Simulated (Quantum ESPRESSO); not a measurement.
# Zone-centre vibrations of CdSe

CdSe (space group F4̄3m, No. 216); a = 6.012 Å. Zone-centre modes computed with LDA in Quantum ESPRESSO (a plane-wave cutoff of 1388 eV and 12 × 12 × 12 k-points), at the computed lattice constants. Each line is drawn with a width of 8 cm⁻¹, chosen for the plot; the lines are those of transverse modes, and the longitudinal ones of polar modes lie higher.

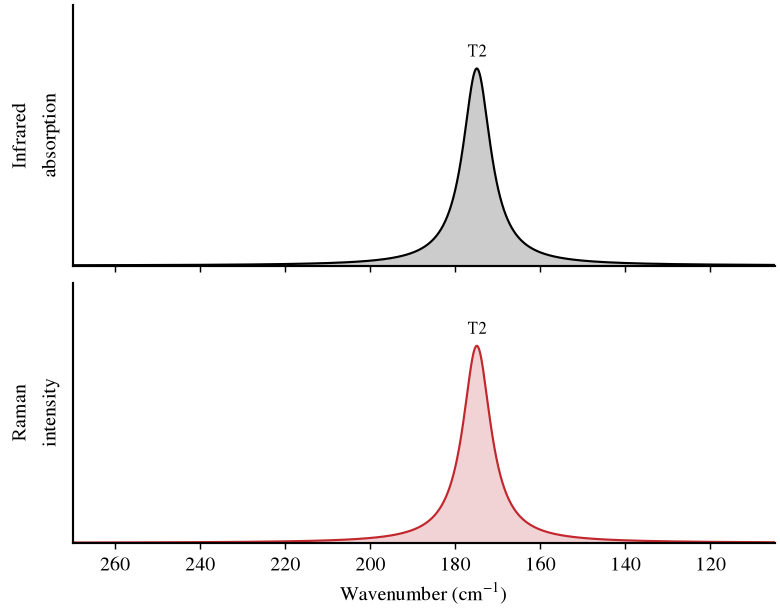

With two atoms in the primitive cell there are 3 optical modes. The two transverse ones lie at 174.9 cm⁻¹; the longitudinal one is lifted by its electric field. The crystal lacks a centre of inversion, which lets a mode appear in both spectra: 175 cm⁻¹.

Wall times in the study that this comes from, which may hold more runs than are used here (LDA, CdSe, 2 atoms, k-mesh 12×12×12, cutoff 102 Ry), on shared hosts:

| program | run | hardware | wall time |
| --- | --- | --- | --- |
| Quantum ESPRESSO's pw.x | SCF | 16 MPI ranks of Intel Xeon 6975P-C (Granite Rapids) | 9.8 s |
| Quantum ESPRESSO's ph.x | phonons by linear response | 16 MPI ranks of Intel Xeon 6975P-C (Granite Rapids) | 16 min |
| Quantum ESPRESSO's dynmat.x | zone-centre modes, IR and Raman | 1 thread of Intel Xeon 6975P-C (Granite Rapids) | 0.64 s |

Each time is that of one step. Some steps read the files of earlier runs, which need not all be listed here.

[This study's Quantum ESPRESSO runs used a patched development version (8.0dev).]
